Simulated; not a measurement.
**TiO$_{2}$: 7 runs along one coordinate**

System: TiO$_{2}$ (6 atoms in the cell).
Method: DFT LDA, scalar-relativistic, plane waves, PAW, PAW set soft_1, no spin polarisation.

The 7 runs differ only in the geometry, by a strain of the cell at fixed fractional positions. Against run 4, the strain is εxx = η and εyy = η. The structure derives from an entry of the Crystallography Open Database.

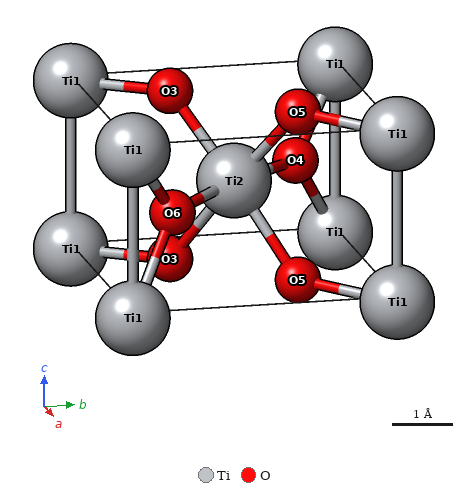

Figure 1. The structure of run 4 (ball-and-stick view of the cell of the calculation, seen slightly off an axis; atoms are numbered from 1 in the order of the input).

**Input of run 4**
```yaml
crystal:
  lattice:
    - [4.5491223638, 0.0, 0.0]
    - [0.0, 4.5491223638, 0.0]
    - [0.0, 0.0, 2.9174869449]
  atoms:
    - { symbol: Ti, position: [0.0, 0.0, -0.0320824058] }
    - { symbol: Ti, position: [0.5, 0.5, 0.5320824058] }
    - { symbol: O, position: [0.3039457558, 0.3039457558, 0.0035831338] }
    - { symbol: O, position: [0.1960542442, 0.8039457558, 0.4964168662] }
    - { symbol: O, position: [0.6960542442, 0.6960542442, 0.0035831338] }
    - { symbol: O, position: [0.8039457558, 0.1960542442, 0.4964168662] }
basis:
  ecutwfc: 520.0
kpoints:
  mp_grid: { grid: [6, 6, 10] }
hamiltonian:
  xc: lda
  pseudopotentials: { kind: paw, paw: { folder: soft_1 } }
scf:
  occupations: { method: gaussian, width: 0.05 }
output:
  forces: true
  stress: true
  eigenvalues: true
```

Command:
```bash
dft run input.yaml --threads 4 --pin off --max-ram 8192MiB --backend cpu --events-out ev --progress --plain --runs-dir out
```

Run 2 differs from it as follows:
```diff
-    - [4.5491223638, 0.0, 0.0]
-    - [0.0, 4.5491223638, 0.0]
+    - [4.4276607967, 0.0, 0.0]
+    - [0.0, 4.4276607967, 0.0]
```

**Results, with one run withheld**

| run | strain parameter η (%) | free energy per atom, from the lowest run given (meV) | pressure (GPa) | gap on the mesh (eV) |
| --- | --- | --- | --- | --- |
| 1 | −4.0000 | 63.37 | 24.68 | 2.14 |
| 2 | −2.6700 | ? | ? | ? |
| 3 | −1.3300 | 7.42 | 7.92 | 2.04 |
| 4 | 0.0000 | 0.00 | 1.01 | 2.01 |
| 5 | 1.3300 | 4.49 | −5.06 | 1.98 |
| 6 | 2.6700 | 19.93 | −10.42 | 1.93 |
| 7 | 4.0000 | 45.06 | −15.08 | 1.88 |

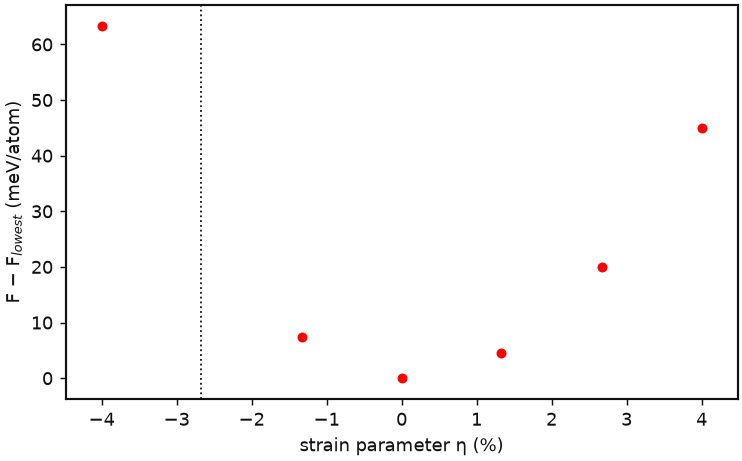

Figure 2. Free energy per atom of the runs given; the dotted line marks run 2.

Estimate the energy of run 2 from the others.

A cubic polynomial in the coordinate, fitted to the 6 runs given, misses them by at most 0.04 meV per atom. With x = η − 0.4450, it reads F = 0.19674 + 1.9946 x + 3.2802 x² − 0.082272 x³ (meV per atom). At run 2 it gives 28.30 meV per atom, and the run itself gives 28.19. The fit has its minimum at η = 0.1444 %. The gap on the mesh goes, without turning, from 2.14 eV in run 1 to 1.88 eV in run 7; run 2 has 2.08 eV. These are gaps of this functional on this mesh, which can miss the band edges; they aren't the measured gap.

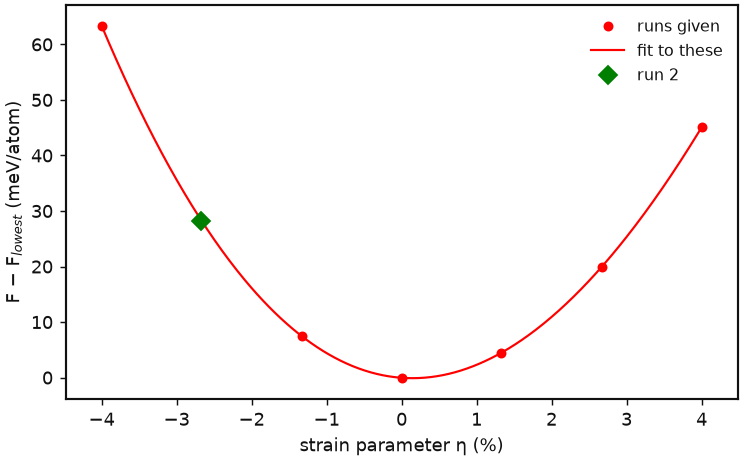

Figure 3. The fit and the withheld run.

**Output, shortened to warnings, some set-up lines, iterations and results (run 2)**
```
Warning: [file] the record states the generating functional pbe (its physics header spells it `PBE`), which answers neither for hamiltonian.xc's functional nor for the lda family's — results may be inconsistent (PPs are generated against a specific XC)
Warning: [file] the record states the generating functional pbe (its physics header spells it `PBE`), which answers neither for hamiltonian.xc's functional nor for the lda family's — results may be inconsistent (PPs are generated against a specific XC)
Basis set: ecut = 520 eV, 1567 PW (Γ)
Symmetry: 8 space group operations
k-points: 60 of 360 (time reversal used)
Initial density: superposition of atomic densities (chi_scale 0.1, normalization cell, long waves kept (reshape's long-wave potential 0.00 eV rms))
[...]
SCF iter   1: F=—  HF=-7130.748381 eV  |F-HF|=—  |Δ(HF+E_count)|=         —  Δρ=6.65e-2  dr2=2.32e0  ethr=3.10e-3  ⟨swp⟩=5.5  Hψ=6295  notcnv=0
SCF iter   2: F=—  HF=-7130.407514 eV  |F-HF|=—  |Δ(HF+E_count)|=   3.41e-1  Δρ=3.49e-2  dr2=6.42e-1  ethr=3.10e-3  ⟨swp⟩=2.9  Hψ=3361  notcnv=0  defer=93
SCF iter   3: F=—  HF=-7130.261242 eV  |F-HF|=—  |Δ(HF+E_count)|=   1.46e-1  Δρ=7.30e-3  dr2=3.66e-2  ethr=1.34e-3  ⟨swp⟩=2.0  Hψ=2794  notcnv=0  defer=93
SCF iter   4: F=—  HF=-7130.253584 eV  |F-HF|=—  |Δ(HF+E_count)|=   7.66e-3  Δρ=1.84e-3  dr2=2.13e-3  ethr=7.62e-5  ⟨swp⟩=2.0  Hψ=2817  notcnv=0  defer=93
SCF iter   5: F=—  HF=-7130.253564 eV  |F-HF|=—  |Δ(HF+E_count)|=   2.02e-5  Δρ=3.21e-4  dr2=5.00e-5  ethr=4.43e-6  ⟨swp⟩=2.0  Hψ=2224  notcnv=0  defer=33
SCF iter   6: F=—  HF=-7130.253563 eV  |F-HF|=—  |Δ(HF+E_count)|=   9.28e-7  Δρ=7.25e-5  dr2=2.41e-6  ethr=1.04e-7  ⟨swp⟩=2.2  Hψ=2729  notcnv=0  defer=33
SCF iter   7: F=—  HF=-7130.253563 eV  |F-HF|=—  |Δ(HF+E_count)|=   2.18e-7  Δρ=1.75e-5  dr2=1.64e-7  ethr=5.02e-9  ⟨swp⟩=2.7  Hψ=2983  notcnv=0  defer=33
SCF iter   8: F=-7130.253563 eV  HF=-7130.253563 eV  |F-HF|=4.46e-10  |Δ(HF+E_count)|=   3.89e-9  Δρ=2.67e-6  dr2=2.87e-9  ethr=2.08e-10  ⟨swp⟩=6.7  Hψ=6163  notcnv=0
SCF 1 converged in 8 iterations: F = -7130.253563 eV  dr2 = 2.87e-9
SCF converged after 8 iterations
Free energy (F): -7130.253563 eV
Harris-Foulkes:  -7130.253563 eV  (|F-HF|=4.46e-10)
Internal energy: -7130.253563 eV  (E = F + TS)
E sigma→0 (E₀):  -7130.253563 eV
Fermi energy:    11.103535 eV
--- Per-component energies (eV) ---
  E_band       = -342.499564
  E_kinetic    = 1238.527923
  E_local      = -3046.012832  (includes V_loc(G=0)·N_el)
  E_nonlocal   = 343.023372
  E_hartree    = 1151.316351
  E_xc         = -515.830584
  E_vxc        = -657.362966  (∫ρ·V_xc dr)
  E_paw        = -2592.514197  (= ΣΔE_a)
  E_vpaw       = -523.306440  (= ΣTr[D̂ρ^β])
  E_aug_tail   = 0.000820  (compensation charges beyond the density's cutoff)
  E_ewald      = -3709.804002
  E_core_change = 1.039587  (= ΣΔE_core)
  E_smearing   = -0.000000  (= −TS)
  E_closure    = -0.000000  (closes the sum)
  Σ components = -7130.253563   (vs F -7130.253563, Δ=0.00e0)
--- Forces (eV/Å), atoms counted from 1 ---
  atom   1  Ti    -0.00000000     0.00000000     0.43277057
  atom   2  Ti     0.00000000     0.00000000    -0.43277057
  atom   3  O     -0.20762162    -0.20762162     0.21057674
  atom   4  O      0.20762162    -0.20762162    -0.21057674
  atom   5  O      0.20762162     0.20762162     0.21057674
  atom   6  O     -0.20762162     0.20762162    -0.21057674
  max |Σ_I F_I| component: 5.55e-17 eV/Å
--- Stress (GPa, compression-positive) ---
       17.026651       0.000000      -0.000000
        0.000000      17.026651      -0.000000
       -0.000000      -0.000000      13.363922
  P = ⅓ Tr σ = 15.8057 GPa (158.057 kbar)
```

Warnings of the run: the PAW datasets were made with another functional.

Cost: 7 timed runs behind this (LDA single point; inputs of 6 atoms) needed 1.7 to 3 s of wall time each (median 2 s), on 4 threads of Intel Xeon 6975P-C (Granite Rapids). The hosts were shared, and the program was a development build.
